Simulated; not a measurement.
## Geometry relaxation of Ta36BN17 (part 1 of 4)

Ta36BN17 (defect cell, 54 atoms in the cell), computed with DFT PBE, scalar-relativistic, plane waves, PAW, spin-polarised.

The structure derives from a Materials Project entry.

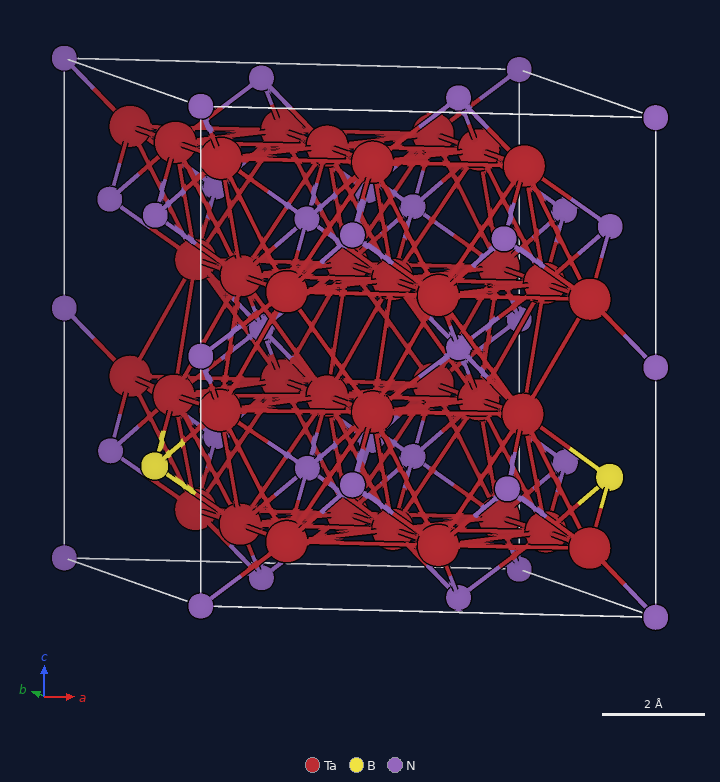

The input geometry (ball-and-stick view of the cell of the calculation, seen slightly off an axis). An atom can appear more than once, as a periodic image.

## Results in brief

```tsv
quantity	value
outcome	converged
electrons treated	556
free energy	−364292.8118 eV
Fermi energy	19.743 eV
net moment of the cell	0.00 μB
integrated absolute moment	0.00 μB
final volume	719.99 Å³
largest force (length of the vector) at the end	0.012 eV/Å
hardware	8 threads of Arm Neoverse V2, 24 GiB of memory available, shared host
wall time	4.6 min (CPU time 34 min)
peak memory	8.1 GiB
```

## Notes

Warnings of the run: some starting moments were not kept. Spin–orbit coupling is left out, which matters for Ta. The k-point mesh is coarse for a cell of this size, so the results may not be converged.

## Input
```yaml
crystal:
  lattice:
    - [7.944858, 4.586966, 0.0]
    - [-7.944858, 4.586966, 0.0]
    - [0.0, 0.0, 9.878365]
  atoms:
    - { symbol: Ta, position: [0.106907204, 0.5529647153, 0.3708350681], spin: 0.5 }
    - { symbol: Ta, position: [0.110908, 0.555454, 0.876809] }
    - { symbol: Ta, position: [0.444241, 0.222121, 0.376809] }
    - { symbol: Ta, position: [0.444241, 0.222121, 0.876809] }
    - { symbol: Ta, position: [0.777574, 0.888787, 0.376809] }
    - { symbol: Ta, position: [0.777574, 0.888787, 0.876809] }
    - { symbol: Ta, position: [0.1064209478, 0.2133563607, 0.3732131662], spin: 0.5 }
    - { symbol: Ta, position: [0.111213, 0.222426, 0.876809] }
    - { symbol: Ta, position: [0.444546, 0.889092, 0.376809] }
    - { symbol: Ta, position: [0.444546, 0.889092, 0.876809] }
    - { symbol: Ta, position: [0.777879, 0.555759, 0.376809] }
    - { symbol: Ta, position: [0.777879, 0.555759, 0.876809] }
    - { symbol: Ta, position: [0.111213, 0.888787, 0.376809] }
    - { symbol: Ta, position: [0.111213, 0.888787, 0.876809] }
    - { symbol: Ta, position: [0.444546, 0.555454, 0.376809] }
    - { symbol: Ta, position: [0.444546, 0.555454, 0.876809] }
    - { symbol: Ta, position: [0.7736479386, 0.218426799, 0.3803236497], spin: 0.5 }
    - { symbol: Ta, position: [0.777879, 0.222121, 0.876809] }
    - { symbol: Ta, position: [0.222426, 0.111213, 0.123191] }
    - { symbol: Ta, position: [0.222426, 0.111213, 0.623191] }
    - { symbol: Ta, position: [0.555759, 0.777879, 0.123191] }
    - { symbol: Ta, position: [0.555759, 0.777879, 0.623191] }
    - { symbol: Ta, position: [0.8925640582, 0.4452752128, 0.1257860962], spin: 0.5 }
    - { symbol: Ta, position: [0.889092, 0.444546, 0.623191] }
    - { symbol: Ta, position: [0.2194103024, 0.442164699, 0.1260889199], spin: 0.5 }
    - { symbol: Ta, position: [0.222121, 0.444241, 0.623191] }
    - { symbol: Ta, position: [0.555454, 0.110908, 0.123191] }
    - { symbol: Ta, position: [0.555454, 0.110908, 0.623191] }
    - { symbol: Ta, position: [0.888787, 0.777574, 0.123191] }
    - { symbol: Ta, position: [0.888787, 0.777574, 0.623191] }
    - { symbol: Ta, position: [0.222121, 0.777879, 0.123191] }
    - { symbol: Ta, position: [0.222121, 0.777879, 0.623191] }
    - { symbol: Ta, position: [0.555454, 0.444546, 0.123191] }
    - { symbol: Ta, position: [0.555454, 0.444546, 0.623191] }
    - { symbol: Ta, position: [0.8879009917, 0.1092157564, 0.1254577751], spin: 0.5 }
    - { symbol: Ta, position: [0.888787, 0.111213, 0.623191] }
    - { symbol: B, position: [-0.0018350228, 0.3314061001, 0.2482391399], spin: 0.5 }
    - { symbol: "N", position: [0.0, 0.333333, 0.75] }
    - { symbol: "N", position: [0.333333, 0.0, 0.25] }
    - { symbol: "N", position: [0.333333, 0.0, 0.75] }
    - { symbol: "N", position: [0.666667, 0.666667, 0.25] }
    - { symbol: "N", position: [0.666667, 0.666667, 0.75] }
    - { symbol: "N", position: [0.0020062089, 0.6678070497, 0.2462982418] }
    - { symbol: "N", position: [0.0, 0.666667, 0.75] }
    - { symbol: "N", position: [0.3340801534, 0.3324487264, 0.2511248863] }
    - { symbol: "N", position: [0.333333, 0.333333, 0.75] }
    - { symbol: "N", position: [0.6725091711, -0.0054264662, 0.2502977761] }
    - { symbol: "N", position: [0.666667, 0.0, 0.75] }
    - { symbol: "N", position: [0.0, 0.0, 0.0] }
    - { symbol: "N", position: [0.0, 0.0, 0.5] }
    - { symbol: "N", position: [0.333333, 0.666667, 0.0] }
    - { symbol: "N", position: [0.333333, 0.666667, 0.5] }
    - { symbol: "N", position: [0.666667, 0.333333, 0.0] }
    - { symbol: "N", position: [0.666667, 0.333333, 0.5] }
magnetization:
  spin_polarized: true
basis:
  ecutwfc: 420
  fft_grid_basis: typed
kpoints:
  mp_grid: { grid: [3, 3, 1] }
hamiltonian:
  xc: pbe
  pseudopotentials: { kind: paw }
scf:
  occupations: { method: gaussian, width: 0.05 }
output:
  forces: true
  stress: false
  eigenvalues: false
  bader: false
  write_density: false
  volumetric_format: npy
  populations: true
relax:
  adjacent_minimum: "off"
  max_steps: 30
  f_tol: 0.05
```

Launch command:
```bash
dft run input.yaml --threads 8 --pin off --max-ram 16384MiB --backend cpu --events-out ev --progress --plain --runs-dir out
```

## What the program printed
```
settings of this run that can trade accuracy for cost: output.eigenvalues: false. Do not mix this run's numbers with those of runs without the same settings; the input reference describes each key
Engine: dft, aarch64-unknown-linux-gnu
Pseudopotentials: kind: paw
Pseudopotential: Ta, paw, valence charge 13, recommended cutoff 420 eV (normal), Ta.paw
Pseudopotential: B, paw, valence charge 3, recommended cutoff 420 eV (normal), B.paw
Pseudopotential: N, paw, valence charge 5, recommended cutoff 420 eV (normal), N.paw
Functional definition: PBE
  parameter kappa = 0.804
  parameter beta = 0.06672455060314922
  exchange = pbe_x(kappa = kappa, mu = beta*pi^2/3)
  correlation = pbe_c(beta = beta)
Crystal: 54 atoms, lattice volume = 719.990 Å³
Basis set: ecut = 420 eV, 14121 PW (Γ), exchange–correlation on 128×128×144 points (8 copies of the dense FFT grid, shifted against one another)
Bands: 336, of which v1, the nominal top of the filled ones, is band 278 counted from 1 (277 counted from 0)
Symmetry: 1 space group operations
Space group: P1 (ITA 1), of the structure as read, at distance tolerance 9.0e-5 Å
Magnetic group: BNS 1.1 (UNI 1), of the structure as read, at distance tolerance 9.0e-5 Å
k-points: 5 of 9 (time reversal used)
Non-local potential: Ta, projectors of the file, l = 0: 3, l = 1: 2, l = 2: 2, l = 3: 1
Non-local potential: B, projectors of the file, l = 0: 2, l = 1: 2, l = 2: 1
Non-local potential: N, projectors of the file, l = 0: 2, l = 1: 2, l = 2: 1
PAW form: soft (Blöchl's): semilocal exchange-correlation on the pseudo side does not see the compensation charge
PAW one-centre angular grid: Ta, 590 points (default); XC on 64 Gauss nodes
PAW one-centre angular grid: B, 110 points (default); XC on 64 Gauss nodes
PAW one-centre angular grid: N, 110 points (default); XC on 64 Gauss nodes
Initial density: superposition of atomic densities (chi_scale 0.1, normalization cell, long waves kept (reshape's long-wave potential 0.28 eV rms))
Starting moments: Σ|m| = 3.5 μB on 7 of 54 sites
Initial wavefunctions: pseudopotential atomic-orbital guess
Functional: x = pbe(κ = 0.804, μ = 0.2195149727645171), c = pbe(β = 0.06672455060314922)
SCF iter   1: F=—  HF=-364288.363201 eV  |F-HF|=—  |Δ(HF+E_count)|=         —  Δρ=2.80e-2 (↑2.52e-2 ↓2.80e-2)  dr2=6.47e1  dr2_m=1.55e-1  M=1.056 μB ∫|m|=1.427 μB  β_m=0.30  ethr=3.10e-3  ⟨swp⟩=5.0  Hψ=12673  notcnv=0  defer=172
Mixer restart at iter 1: flushing history
preconditioner: auto → Kerker (q_TF=auto, 2.613 Å⁻¹)  [metal: Δε(μ)=0.025 eV  Ē_g=7.969 eV  σ=0.050 eV  W_gap=0.28  n_scr=212 (ndim 8)  ℏωp=22.7 eV  f_vac=0.000  D(μ)=24.17/eV (n_scr^D=198)]
spin=Collinear: Kerker preconditioning applied to the charge; magnetization (m = ρ↑ − ρ↓) channel mixes plain (no charge-response kernel on spin).
SCF iter   2: F=—  HF=-364292.573642 eV  |F-HF|=—  |Δ(HF+E_count)|=    4.21e0  Δρ=2.23e-2 (↑1.99e-2 ↓2.23e-2)  dr2=4.73e1  dr2_m=8.92e-2  M=0.989 μB ∫|m|=1.253 μB  β_m=0.63  ethr=3.10e-3  ⟨swp⟩=2.0  Hψ=4504  notcnv=0  defer=309
SCF iter   3: F=—  HF=-364290.287256 eV  |F-HF|=—  |Δ(HF+E_count)|=    2.29e0  Δρ=4.85e-3 (↑4.85e-3 ↓4.65e-3)  dr2=1.59e0  dr2_m=1.54e-3  M=0.256 μB ∫|m|=0.338 μB  β_m=0.72  ethr=3.10e-3  ⟨swp⟩=3.9  Hψ=5656  notcnv=0  defer=466
SCF iter   4: F=—  HF=-364291.997542 eV  |F-HF|=—  |Δ(HF+E_count)|=    1.71e0  Δρ=2.89e-3 (↑2.89e-3 ↓2.82e-3)  dr2=4.35e-1  dr2_m=3.02e-4  M=0.127 μB ∫|m|=0.168 μB  β_m=0.79  ethr=2.86e-4  ⟨swp⟩=2.8  Hψ=5209  notcnv=0  defer=462
SCF iter   5: F=—  HF=-364292.358966 eV  |F-HF|=—  |Δ(HF+E_count)|=   3.61e-1  Δρ=1.12e-3 (↑1.12e-3 ↓1.02e-3)  dr2=6.63e-2  dr2_m=1.42e-4  M=0.086 μB ∫|m|=0.114 μB  β_m=0.90  ethr=7.83e-5  ⟨swp⟩=2.0  Hψ=4768  notcnv=0  defer=462
SCF iter   6: F=—  HF=-364292.353618 eV  |F-HF|=—  |Δ(HF+E_count)|=         —  Δρ=2.67e-4 (↑2.55e-4 ↓2.67e-4)  dr2=7.23e-3  dr2_m=4.58e-5  M=0.032 μB ∫|m|=0.042 μB  β_m=0.90  ethr=1.19e-5  ⟨swp⟩=2.0  Hψ=4777  notcnv=0  defer=462
SCF iter   7: F=—  HF=-364292.353222 eV  |F-HF|=—  |Δ(HF+E_count)|=   3.96e-4  Δρ=1.05e-4 (↑9.36e-5 ↓1.05e-4)  dr2=1.30e-3  dr2_m=3.09e-6  M=0.011 μB ∫|m|=0.015 μB  β_m=0.94  ethr=1.30e-6  ⟨swp⟩=2.2  Hψ=4918  notcnv=0  defer=459
SCF iter   8: F=—  HF=-364292.353125 eV  |F-HF|=—  |Δ(HF+E_count)|=   9.69e-5  Δρ=5.91e-5 (↑5.91e-5 ↓5.53e-5)  dr2=1.94e-4  dr2_m=3.86e-7  M=0.004 μB ∫|m|=0.006 μB  β_m=0.87  ethr=2.34e-7  ⟨swp⟩=2.0  Hψ=4660  notcnv=0  defer=459
SCF iter   9: F=—  HF=-364292.353120 eV  |F-HF|=—  |Δ(HF+E_count)|=   5.05e-6  Δρ=1.51e-5 (↑1.42e-5 ↓1.51e-5)  dr2=9.03e-6  dr2_m=4.55e-8  M=0.001 μB ∫|m|=0.002 μB  β_m=0.86  ethr=3.48e-8  ⟨swp⟩=2.0  Hψ=4701  notcnv=0  defer=459
SCF iter  10: F=-364292.353124 eV  HF=-364292.353126 eV  |F-HF|=1.63e-6  |Δ(HF+E_count)|=   6.03e-6  Δρ=5.58e-6 (↑5.58e-6 ↓5.41e-6)  dr2=1.96e-6  dr2_m=1.06e-8  M=0.001 μB ∫|m|=0.001 μB  ethr=1.62e-9  ⟨swp⟩=1.0  Hψ=8101  notcnv=0
WARN: the starting moments were not kept: the SCF closed with an absolute magnetisation of 1.0e-3 μB, where they sum to 3.5 μB in size (7 sites). That is at most 0.1 of that sum. Measured as dr2_m measures the in/out step, that magnetisation stands 7.9e-9 eV from none, at or under the dr2_threshold of 6.3e-5 eV: it is no larger than a step whose dr2_m would equal this threshold. The system may hold no moment; this SCF shows only that its start led to no more than that. To try another start: raise the starting moments (crystal.atoms[].spin, magnetization.per_species, magnetization.initial_magnetization, or on a non-collinear deck that types none of these the spinor_matrix: blocks that start its atoms; where the total moment is fixed, keep their sum and leave initial_magnetization as it is; typed ones take the place of any that the run laid by itself, positive ones on a crystal's lanthanoids without a Hubbard term where scf.initial_density.shell_occupations: [] is typed) or, if the notice of its spin-set hold's release reads "site moments contracting" or "site moments show no strong build", lengthen the hold (scf.mixing.spin_hold: { on: { confirm: 4 } }). Each may lead to a state that holds a moment. A second SCF, from the converged charge density, with the starting moments and any scf.initial_density.shell_occupations laid on it anew, would have followed, and was not run: the deck does not ask for one (magnetization.retry_lost_moments is false, the default). To let it run, set magnetization.retry_lost_moments: true and run the deck again, where that key's refused combinations let it; where memory then withholds it, that run's warning says so.
SCF 1 converged in 10 iterations: F = -364292.353124 eV  dr2 = 1.96e-6
  greatest PAW one-centre occupation: 0.999 electrons in one spin orbital (limit 2), on the Ta atom at site 34 (counted from 0), in its partial waves of l = 0
relax step   1: F+E_penalty+E_count = -364292.35312412 eV  Δ(F+E_penalty+E_count) = +0.000e0 eV  max|allowed force component| = 1.704e0 eV/Å  Δτ_max = 0.0000 Å  (10 SCF iters, dr2 threshold 6.25e-5 eV, accepted)
Initial density: handed on by an earlier stage of this run
Starting moments: Σ|m| = 3.5 μB on 7 of 54 sites; this step starts from the density that it was given
Initial wavefunctions: those handed on with the density
iter 1 solved again at ethr=4.05e-4 eV; its pass at ethr=3.10e-3 eV (dr2=2.25e0 eV) is discarded
SCF iter   1: F=—  HF=-364292.615207 eV  |F-HF|=—  |Δ(HF+E_count)|=         —  Δρ=5.28e-3 (↑4.70e-3 ↓5.28e-3)  dr2=2.22e0  dr2_m=1.72e-2  M=-0.017 μB ∫|m|=0.077 μB  β_m=0.30  ethr=4.05e-4  ⟨swp⟩=1.0  Hψ=10060  notcnv=0  defer=464
preconditioner: auto → Kerker (q_TF=auto, 2.613 Å⁻¹)  [metal: Δε(μ)=0.040 eV  Ē_g=7.869 eV  σ=0.050 eV  W_gap=0.41  n_scr=212 (ndim 8)  ℏωp=22.7 eV  f_vac=0.000  D(μ)=28.79/eV (n_scr^D=224)]
spin=Collinear: Kerker preconditioning applied to the charge; magnetization (m = ρ↑ − ρ↓) channel mixes plain (no charge-response kernel on spin).
SCF iter   2: F=—  HF=-364292.631643 eV  |F-HF|=—  |Δ(HF+E_count)|=   1.64e-2  Δρ=3.80e-3 (↑3.38e-3 ↓3.80e-3)  dr2=1.23e0  dr2_m=9.13e-3  M=-0.014 μB ∫|m|=0.059 μB  β_m=0.65  ethr=4.00e-4  ⟨swp⟩=1.0  Hψ=3360  notcnv=0  defer=464
SCF iter   3: F=—  HF=-364292.532166 eV  |F-HF|=—  |Δ(HF+E_count)|=   9.95e-2  Δρ=7.10e-4 (↑6.93e-4 ↓7.10e-4)  dr2=6.05e-2  dr2_m=2.29e-5  M=-0.004 μB ∫|m|=0.009 μB  β_m=0.72  ethr=2.22e-4  ⟨swp⟩=2.2  Hψ=4653  notcnv=0  defer=464
SCF iter   4: F=—  HF=-364292.530119 eV  |F-HF|=—  |Δ(HF+E_count)|=   2.05e-3  Δρ=3.44e-4 (↑3.29e-4 ↓3.44e-4)  dr2=4.33e-3  dr2_m=2.79e-5  M=-0.001 μB ∫|m|=0.004 μB  β_m=0.83  ethr=1.09e-5  ⟨swp⟩=2.0  Hψ=4963  notcnv=0  defer=464
SCF iter   5: F=—  HF=-364292.533659 eV  |F-HF|=—  |Δ(HF+E_count)|=   3.54e-3  Δρ=1.37e-4 (↑1.35e-4 ↓1.37e-4)  dr2=1.08e-3  dr2_m=9.38e-7  M=-0.001 μB ∫|m|=0.001 μB  β_m=0.91  ethr=7.78e-7  ⟨swp⟩=2.0  Hψ=4700  notcnv=0  defer=464
SCF iter   6: F=—  HF=-364292.533502 eV  |F-HF|=—  |Δ(HF+E_count)|=   1.57e-4  Δρ=4.86e-5 (↑4.81e-5 ↓4.86e-5)  dr2=2.05e-4  dr2_m=6.15e-8  M=-0.000 μB ∫|m|=0.000 μB  β_m=0.90  ethr=1.94e-7  ⟨swp⟩=2.0  Hψ=4694  notcnv=0  defer=464
SCF iter   7: F=—  HF=-364292.533550 eV  |F-HF|=—  |Δ(HF+E_count)|=   4.75e-5  Δρ=1.51e-5 (↑1.51e-5 ↓1.51e-5)  dr2=3.02e-5  dr2_m=9.82e-9  M=-0.000 μB ∫|m|=0.000 μB  β_m=0.95  ethr=3.68e-8  ⟨swp⟩=2.0  Hψ=4618  notcnv=0  defer=464
SCF iter   8: F=-364292.533547 eV  HF=-364292.533549 eV  |F-HF|=2.61e-6  |Δ(HF+E_count)|=   7.82e-8  Δρ=7.55e-6 (↑7.51e-6 ↓7.55e-6)  dr2=3.07e-6  dr2_m=1.40e-9  M=-0.000 μB ∫|m|=0.000 μB  ethr=5.43e-9  ⟨swp⟩=1.5  Hψ=7895  notcnv=0
the starting moments were not kept: the SCF closed with an absolute magnetisation of 7.7e-5 μB, where they sum to 3.5 μB in size (7 sites). That is at most 0.1 of that sum. Measured as dr2_m measures the in/out step, that magnetisation stands 5.5e-11 eV from none, at or under the dr2_threshold of 1.0e-4 eV: it is no larger than a step whose dr2_m would equal this threshold.
SCF 2 converged in 8 iterations: F = -364292.533547 eV  dr2 = 3.07e-6
  greatest PAW one-centre occupation: 0.999 electrons in one spin orbital (limit 2), on the Ta atom at site 0 (counted from 0), in its partial waves of l = 0
relax step   2: F+E_penalty+E_count = -364292.53354682 eV  Δ(F+E_penalty+E_count) = -1.804e-1 eV  max|allowed force component| = 1.113e0 eV/Å  Δτ_max = 0.1966 Å  (8 SCF iters, dr2 threshold 1.00e-4 eV, accepted)
```
